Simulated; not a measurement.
**SiNHO (singlet): PBE, r2SCAN, PBE0, B3LYP, wB97M-V, B2PLYP, PBE-QIDH over vertical spin and charge gaps and displaced geometries, cc-pVDZ**

How well do these functionals follow the top wave-function level for SiNHO (singlet) over vertical spin and charge gaps and displaced geometries?

Program: an electronic-structure code, Gaussian basis. Level of theory: cc-pVDZ, all electrons in the functionals, frozen cores in the correlation of double hybrids and RPA. These are calculated values, not measurements.

To be run: PBE, r2SCAN, PBE0, B3LYP, wB97M-V, B2PLYP, PBE-QIDH, at charge 0, singlet; charge 0, triplet; charge 1, doublet; displaced geometry v1; displaced geometry v2 (not every functional at every point).

20 further runs of the same task are left out: 7 that didn't finish, 13 set aside as unsound or not needed. Runs told in other sessions of the task aren't counted.

**1. The geometry**

The geometry is a PBE0/def2-TZVP stationary point (not a proven minimum).

4 atoms, charge 0, spin multiplicity 1.

Atoms are counted from 1 here; the program's logs count them from 0.

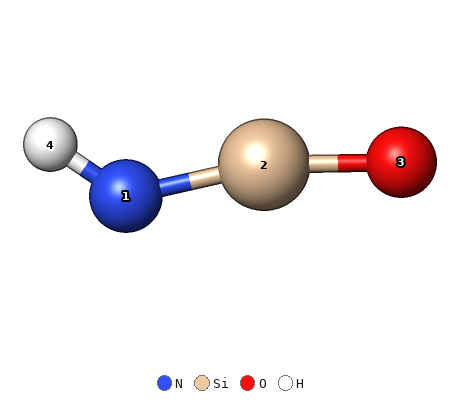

The geometry (nitrogen blue, silicon light orange, oxygen red, hydrogen white); atoms are numbered from 1 in the order of the file.

Coordinates:

```xyz
4
charge 0, multiplicity 1
N     0.00001   -0.23972    0.95385
Si    0.00004   -0.02711   -0.58951
O     0.00000   -0.13042   -2.09511
H    -0.00005    0.39724    1.73077
```

No dispersion term is added; wB97M-V holds VV10 nonlocal correlation. B3LYP takes the VWN-RPA correlation.

The geometry shown and the zero of energy belong to the point charge 0, singlet. The yardstick, RCCSD(T), and other wave-function levels (R restricted, U unrestricted, valence and pair active spaces) come from earlier runs.

**2. PBE, charge 0, singlet**

File in.yaml:

```yaml
crystal:
  periodic: [false, false, false]
  atoms:
    - {symbol: N, position_ang: [0.000012, -0.239716, 0.953850]}
    - {symbol: Si, position_ang: [0.000042, -0.027109, -0.589510]}
    - {symbol: O, position_ang: [-0.000001, -0.130416, -2.095112]}
    - {symbol: H, position_ang: [-0.000052, 0.397241, 1.730772]}
basis:
  gaussian: {orbitals: cc-pVDZ}
hamiltonian: {xc: {name: PBE}}
output: {orbitals: {seedname: orbitals}}
```

Launch:

```sh
> dft run in.yaml --threads 1 --pin off --events-out ev --progress --plain --max-ram 2393MiB
```

The log of the run:

```text
Functional definition: PBE
  name "PBE"
  cite "Perdew, Burke & Ernzerhof, Phys. Rev. Lett. 77, 3865 (1996) doi:10.1103/PhysRevLett.77.3865"
  parent pbe
  parameter kappa = 0.804
  parameter beta = 0.06672455060314922
  exchange = pbe_x(kappa = kappa, mu = beta*pi^2/3)
  correlation = pbe_c(beta = beta)
629 factors; their error is unknown
mean field evaluation 1: about -11404.4817 eV, gradient 9.2e1 eV
mean field evaluation 2: about -11332.7495 eV, gradient 1.8e2 eV
mean field evaluation 4: about -11420.1492 eV, gradient 2.9e1 eV
mean field evaluation 8: about -11421.8468 eV, gradient 6.1e-2 eV
mean field -11421.82217106 eV, -419.7442227972 hartree, gradient 6.4e-5 eV, S^2 0.000000; 0 other end points of the search recorded, 0 dependent functions left out
reference -11421.82219656 eV, -419.7442237346 hartree; 15, 15 occupied and 36, 36 virtual orbitals, 629 factors
Total energy: -11421.82219656 eV, -419.7442237346 hartree
```

Run time: 0.66 s. Hardware: 1 thread of Arm Neoverse V1, shared host.

**3. PBE, charge 0, triplet**

Edit in.yaml of step 2 so:

```diff
@@ -9,2 +9,3 @@
   gaussian: {orbitals: cc-pVDZ}
+magnetization: {spin_polarized: true, initial_magnetization: 2}
 hamiltonian: {xc: {name: PBE}}
```

Launched as before.

The log of the run (excerpt; [...] marks lines left out):

```text
Functional definition: PBE
  name "PBE"
  cite "Perdew, Burke & Ernzerhof, Phys. Rev. Lett. 77, 3865 (1996) doi:10.1103/PhysRevLett.77.3865"
  parent pbe
[...]
629 factors; their error is unknown
[...]
mean field -11418.49938988 eV, -419.6221128411 hartree, gradient 9.2e-6 eV, S^2 2.004341; 6 other end points of the search recorded, 0 dependent functions left out
reference -11418.49941635 eV, -419.6221138140 hartree; 16, 14 occupied and 35, 37 virtual orbitals, 629 factors
Total energy: -11418.49941635 eV, -419.6221138140 hartree
```

It took 4.5 s on 1 thread of Arm Neoverse V1, shared host.

From the report: ⟨S²⟩ of the determinant 2.004 (pure triplet: 2.00).

From charge 0, singlet: +320.6 kJ/mol.

**4. PBE, charge 1, doublet**

Edit in.yaml of step 3 so:

```diff
@@ -9,3 +9,4 @@
   gaussian: {orbitals: cc-pVDZ}
-magnetization: {spin_polarized: true, initial_magnetization: 2}
+total_charge: 1
+magnetization: {spin_polarized: true, initial_magnetization: 1}
 hamiltonian: {xc: {name: PBE}}
```

The command is unchanged.

The log of the run (excerpt; [...] marks lines left out):

```text
Functional definition: PBE
  name "PBE"
  cite "Perdew, Burke & Ernzerhof, Phys. Rev. Lett. 77, 3865 (1996) doi:10.1103/PhysRevLett.77.3865"
  parent pbe
[...]
629 factors; their error is unknown
[...]
mean field -11411.26957835 eV, -419.3564221679 hartree, gradient 1.7e-5 eV, S^2 0.761986; 5 other end points of the search recorded, 0 dependent functions left out
reference -11411.26960503 eV, -419.3564231486 hartree; 15, 14 occupied and 36, 37 virtual orbitals, 629 factors
Total energy: -11411.26960503 eV, -419.3564231486 hartree
```

It took 3.2 s on 1 thread of Arm Neoverse V1, shared host.

From the report: ⟨S²⟩ of the determinant 0.762 (pure doublet: 0.75).

From charge 0, singlet: +1018.2 kJ/mol.

**5. PBE, displaced geometry v1**

File in.yaml:

```yaml
crystal:
  periodic: [false, false, false]
  atoms:
    - {symbol: N, position_ang: [0.002349, -0.241561, 0.976071]}
    - {symbol: Si, position_ang: [0.001546, -0.045096, -0.578442]}
    - {symbol: O, position_ang: [0.049467, -0.089093, -2.126657]}
    - {symbol: H, position_ang: [-0.053361, 0.375750, 1.729029]}
basis:
  gaussian: {orbitals: cc-pVDZ}
hamiltonian: {xc: {name: PBE}}
output: {orbitals: {seedname: orbitals}}
```

Launched as before.

The log of the run (excerpt; [...] marks lines left out):

```text
Functional definition: PBE
  name "PBE"
  cite "Perdew, Burke & Ernzerhof, Phys. Rev. Lett. 77, 3865 (1996) doi:10.1103/PhysRevLett.77.3865"
  parent pbe
[...]
629 factors; their error is unknown
[...]
mean field -11421.85055010 eV, -419.7452657079 hartree, gradient 1.7e-5 eV, S^2 0.000000; 0 other end points of the search recorded, 0 dependent functions left out
reference -11421.85057539 eV, -419.7452666371 hartree; 15, 15 occupied and 36, 36 virtual orbitals, 629 factors
Total energy: -11421.85057539 eV, -419.7452666371 hartree
```

Run time: 0.72 s. Hardware: 1 thread of Arm Neoverse V1, shared host.

From charge 0, singlet: -2.7 kJ/mol.

**6. PBE, displaced geometry v2**

File in.yaml:

```yaml
crystal:
  periodic: [false, false, false]
  atoms:
    - {symbol: N, position_ang: [0.102322, -0.137605, 1.538802]}
    - {symbol: Si, position_ang: [-0.062522, 0.083376, 0.007036]}
    - {symbol: O, position_ang: [0.014055, -0.052355, -1.506747]}
    - {symbol: H, position_ang: [0.097113, 0.420033, 2.337351]}
basis:
  gaussian: {orbitals: cc-pVDZ}
hamiltonian: {xc: {name: PBE}}
output: {orbitals: {seedname: orbitals}}
```

The command is unchanged.

The log of the run (excerpt; [...] marks lines left out):

```text
Functional definition: PBE
  name "PBE"
  cite "Perdew, Burke & Ernzerhof, Phys. Rev. Lett. 77, 3865 (1996) doi:10.1103/PhysRevLett.77.3865"
  parent pbe
[...]
629 factors; their error is unknown
[...]
mean field -11421.77930612 eV, -419.7426475400 hartree, gradient 7.3e-5 eV, S^2 0.000000; 0 other end points of the search recorded, 0 dependent functions left out
reference -11421.77933161 eV, -419.7426484766 hartree; 15, 15 occupied and 36, 36 virtual orbitals, 629 factors
Total energy: -11421.77933161 eV, -419.7426484766 hartree
```

It took 0.66 s on 1 thread of Arm Neoverse V1, shared host.

From charge 0, singlet: +4.1 kJ/mol.

**7. r2SCAN, charge 0, singlet**

File in.yaml:

```yaml
crystal:
  periodic: [false, false, false]
  atoms:
    - {symbol: N, position_ang: [0.000012, -0.239716, 0.953850]}
    - {symbol: Si, position_ang: [0.000042, -0.027109, -0.589510]}
    - {symbol: O, position_ang: [-0.000001, -0.130416, -2.095112]}
    - {symbol: H, position_ang: [-0.000052, 0.397241, 1.730772]}
basis:
  gaussian: {orbitals: cc-pVDZ}
hamiltonian: {xc: {name: r2SCAN}}
```

Same command.

The log of the run (excerpt; [...] marks lines left out):

```text
Functional definition: r2SCAN
  name "r2SCAN"
  cite "Furness, Kaplan, Ning, Perdew & Sun, J. Phys. Chem. Lett. 11, 8208 (2020) doi:10.1021/acs.jpclett.0c02405"
  cite "Furness, Kaplan, Ning, Perdew & Sun, J. Phys. Chem. Lett. 11, 9248 (2020) doi:10.1021/acs.jpclett.0c03077"
  parent r2scan
[...]
629 factors; their error is unknown
[...]
mean field -11427.09650179 eV, -419.9380508765 hartree, gradient 3.4e-5 eV, S^2 0.000000; 0 other end points of the search recorded, 0 dependent functions left out
reference -11427.09650922 eV, -419.9380511495 hartree; 15, 15 occupied and 36, 36 virtual orbitals, 629 factors
Total energy: -11427.09650922 eV, -419.9380511495 hartree
```

Run time: 1.8 s. Hardware: 1 thread of Arm Neoverse V1, shared host.

**8. r2SCAN, charge 0, triplet**

Edit in.yaml of step 7 so:

```diff
@@ -9,2 +9,3 @@
   gaussian: {orbitals: cc-pVDZ}
+magnetization: {spin_polarized: true, initial_magnetization: 2}
 hamiltonian: {xc: {name: r2SCAN}}
```

Same command.

The log of the run (excerpt; [...] marks lines left out):

```text
Functional definition: r2SCAN
  name "r2SCAN"
  cite "Furness, Kaplan, Ning, Perdew & Sun, J. Phys. Chem. Lett. 11, 8208 (2020) doi:10.1021/acs.jpclett.0c02405"
  cite "Furness, Kaplan, Ning, Perdew & Sun, J. Phys. Chem. Lett. 11, 9248 (2020) doi:10.1021/acs.jpclett.0c03077"
  parent r2scan
[...]
629 factors; their error is unknown
[...]
mean field -11423.80498833 eV, -419.8170899879 hartree, gradient 6.8e-6 eV, S^2 2.010039; 4 other end points of the search recorded, 0 dependent functions left out
reference -11423.80499684 eV, -419.8170903009 hartree; 16, 14 occupied and 35, 37 virtual orbitals, 629 factors
Total energy: -11423.80499684 eV, -419.8170903009 hartree
```

Wall time 8 s (1 thread of Arm Neoverse V1, shared host).

From the report: ⟨S²⟩ of the determinant 2.010 (pure triplet: 2.00).

From charge 0, singlet: +317.6 kJ/mol.

**9. r2SCAN, charge 1, doublet**

Edit in.yaml of step 8 so:

```diff
@@ -9,3 +9,4 @@
   gaussian: {orbitals: cc-pVDZ}
-magnetization: {spin_polarized: true, initial_magnetization: 2}
+total_charge: 1
+magnetization: {spin_polarized: true, initial_magnetization: 1}
 hamiltonian: {xc: {name: r2SCAN}}
```

Launched as before.

The log of the run (excerpt; [...] marks lines left out):

```text
Functional definition: r2SCAN
  name "r2SCAN"
  cite "Furness, Kaplan, Ning, Perdew & Sun, J. Phys. Chem. Lett. 11, 8208 (2020) doi:10.1021/acs.jpclett.0c02405"
  cite "Furness, Kaplan, Ning, Perdew & Sun, J. Phys. Chem. Lett. 11, 9248 (2020) doi:10.1021/acs.jpclett.0c03077"
  parent r2scan
[...]
629 factors; their error is unknown
[...]
mean field -11416.49578258 eV, -419.5484816309 hartree, gradient 5.1e-6 eV, S^2 0.778402; 4 other end points of the search recorded, 0 dependent functions left out
reference -11416.49579135 eV, -419.5484819533 hartree; 15, 14 occupied and 36, 37 virtual orbitals, 629 factors
Total energy: -11416.49579135 eV, -419.5484819533 hartree
```

Wall time 7.5 s (1 thread of Arm Neoverse V1, shared host).

From the report: ⟨S²⟩ of the determinant 0.778 (pure doublet: 0.75).

From charge 0, singlet: +1022.8 kJ/mol.

**10. r2SCAN, displaced geometry v1**

File in.yaml:

```yaml
crystal:
  periodic: [false, false, false]
  atoms:
    - {symbol: N, position_ang: [0.002349, -0.241561, 0.976071]}
    - {symbol: Si, position_ang: [0.001546, -0.045096, -0.578442]}
    - {symbol: O, position_ang: [0.049467, -0.089093, -2.126657]}
    - {symbol: H, position_ang: [-0.053361, 0.375750, 1.729029]}
basis:
  gaussian: {orbitals: cc-pVDZ}
hamiltonian: {xc: {name: r2SCAN}}
```

Launched as before.

The log of the run (excerpt; [...] marks lines left out):

```text
Functional definition: r2SCAN
  name "r2SCAN"
  cite "Furness, Kaplan, Ning, Perdew & Sun, J. Phys. Chem. Lett. 11, 8208 (2020) doi:10.1021/acs.jpclett.0c02405"
  cite "Furness, Kaplan, Ning, Perdew & Sun, J. Phys. Chem. Lett. 11, 9248 (2020) doi:10.1021/acs.jpclett.0c03077"
  parent r2scan
[...]
629 factors; their error is unknown
[...]
mean field -11427.09751955 eV, -419.9380882787 hartree, gradient 6.7e-5 eV, S^2 0.000000; 0 other end points of the search recorded, 0 dependent functions left out
reference -11427.09752692 eV, -419.9380885492 hartree; 15, 15 occupied and 36, 36 virtual orbitals, 629 factors
Total energy: -11427.09752692 eV, -419.9380885492 hartree
```

Wall time 1.8 s (1 thread of Arm Neoverse V1, shared host).

From charge 0, singlet: -0.1 kJ/mol.

**11. r2SCAN, displaced geometry v2**

File in.yaml:

```yaml
crystal:
  periodic: [false, false, false]
  atoms:
    - {symbol: N, position_ang: [0.102322, -0.137605, 1.538802]}
    - {symbol: Si, position_ang: [-0.062522, 0.083376, 0.007036]}
    - {symbol: O, position_ang: [0.014055, -0.052355, -1.506747]}
    - {symbol: H, position_ang: [0.097113, 0.420033, 2.337351]}
basis:
  gaussian: {orbitals: cc-pVDZ}
hamiltonian: {xc: {name: r2SCAN}}
```

Same command.

The log of the run (excerpt; [...] marks lines left out):

```text
Functional definition: r2SCAN
  name "r2SCAN"
  cite "Furness, Kaplan, Ning, Perdew & Sun, J. Phys. Chem. Lett. 11, 8208 (2020) doi:10.1021/acs.jpclett.0c02405"
  cite "Furness, Kaplan, Ning, Perdew & Sun, J. Phys. Chem. Lett. 11, 9248 (2020) doi:10.1021/acs.jpclett.0c03077"
  parent r2scan
[...]
629 factors; their error is unknown
[...]
mean field -11427.05383333 eV, -419.9364828396 hartree, gradient 1.2e-5 eV, S^2 0.000000; 0 other end points of the search recorded, 0 dependent functions left out
reference -11427.05384083 eV, -419.9364831151 hartree; 15, 15 occupied and 36, 36 virtual orbitals, 629 factors
Total energy: -11427.05384083 eV, -419.9364831151 hartree
```

It took 1.8 s on 1 thread of Arm Neoverse V1, shared host.

From charge 0, singlet: +4.1 kJ/mol.

**12. PBE0, charge 0, singlet**

File in.yaml:

```yaml
crystal:
  periodic: [false, false, false]
  atoms:
    - {symbol: N, position_ang: [0.000012, -0.239716, 0.953850]}
    - {symbol: Si, position_ang: [0.000042, -0.027109, -0.589510]}
    - {symbol: O, position_ang: [-0.000001, -0.130416, -2.095112]}
    - {symbol: H, position_ang: [-0.000052, 0.397241, 1.730772]}
basis:
  gaussian: {orbitals: cc-pVDZ}
hamiltonian: {xc: {name: PBE0}}
output: {orbitals: {seedname: orbitals}}
```

The command is unchanged.

The log of the run (excerpt; [...] marks lines left out):

```text
Functional definition: PBE0
  name "PBE0"
  cite "Adamo & Barone, J. Chem. Phys. 110, 6158 (1999) doi:10.1063/1.478522"
  cite "Perdew, Burke & Ernzerhof, Phys. Rev. Lett. 77, 3865 (1996) doi:10.1103/PhysRevLett.77.3865"
  parent pbe
[...]
493 factors; integrals over basis functions are off by at most 9.8e-4 eV
[...]
mean field -11422.20751650 eV, -419.7583839809 hartree, gradient 6.7e-6 eV, S^2 0.000000; 0 other end points of the search recorded, 0 dependent functions left out
reference -11422.20753542 eV, -419.7583846762 hartree; 15, 15 occupied and 36, 36 virtual orbitals, 493 factors
Total energy: -11422.20753542 eV, -419.7583846762 hartree
```

Run time: 0.87 s. Hardware: 1 thread of Arm Neoverse V1, shared host.

**13. PBE0, charge 0, triplet**

Edit in.yaml of step 12 so:

```diff
@@ -9,2 +9,3 @@
   gaussian: {orbitals: cc-pVDZ}
+magnetization: {spin_polarized: true, initial_magnetization: 2}
 hamiltonian: {xc: {name: PBE0}}
```

Same command.

The log of the run (excerpt; [...] marks lines left out):

```text
Functional definition: PBE0
  name "PBE0"
  cite "Adamo & Barone, J. Chem. Phys. 110, 6158 (1999) doi:10.1063/1.478522"
  cite "Perdew, Burke & Ernzerhof, Phys. Rev. Lett. 77, 3865 (1996) doi:10.1103/PhysRevLett.77.3865"
  parent pbe
[...]
494 factors; integrals over basis functions are off by at most 9.8e-4 eV
[...]
mean field -11418.85438467 eV, -419.6351586593 hartree, gradient 1.9e-5 eV, S^2 2.011847; 4 other end points of the search recorded, 0 dependent functions left out
reference -11418.85440420 eV, -419.6351593768 hartree; 16, 14 occupied and 35, 37 virtual orbitals, 494 factors
Total energy: -11418.85440420 eV, -419.6351593768 hartree
```

Run time: 3.5 s. Hardware: 1 thread of Arm Neoverse V1, shared host.

From the report: ⟨S²⟩ of the determinant 2.012 (pure triplet: 2.00).

From charge 0, singlet: +323.5 kJ/mol.

(Continued in part 2 of 3.)
